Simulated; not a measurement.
# Relaxation around Sc on the Li site in LiF

Sc on the Li site in LiF, a crystal with space group Fm3̄m: charge state +1, in a supercell of 54 atoms whose total spin moment was set to 1 μB. The atoms were relaxed with PBEsol.

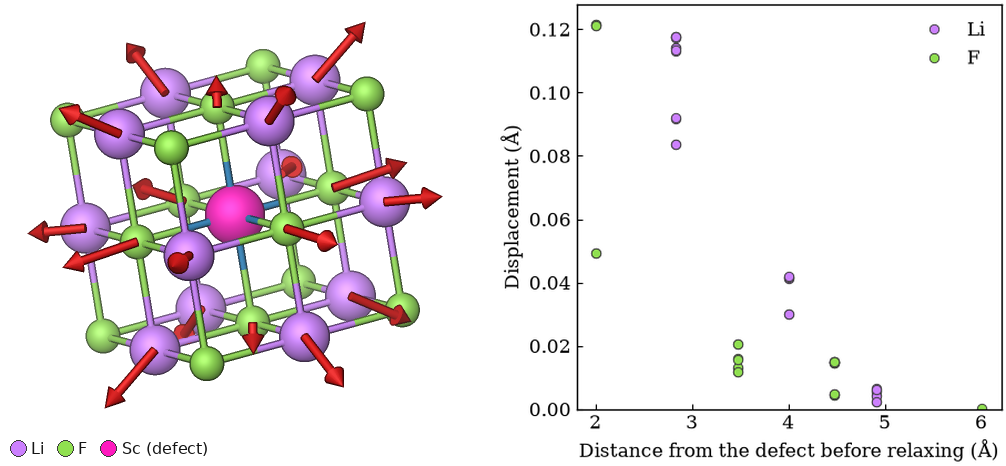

Left: the surroundings of the defect before relaxing, with arrows 12 times as long as the displacements. Right: how far each other atom moves.

The nearest neighbours of the Sc atom are six F. Their distance from it grows from 2.00 to 2.10 Å on average. They don't all do so alike: afterwards they lie between 2.05 and 2.12 Å away. The largest displacement of another atom is 0.12 Å; beyond 4.2 Å, half the shortest distance between a defect and its periodic image, no atom moves by more than 0.02 Å.

Run time: 1.9 min on 4 threads of Arm Neoverse N1, shared host (relaxation of atoms, PBEsol, spin-polarised, Li26ScF27, 54 atoms, charge +1, k-mesh 1×1×1, cutoff 420 eV).
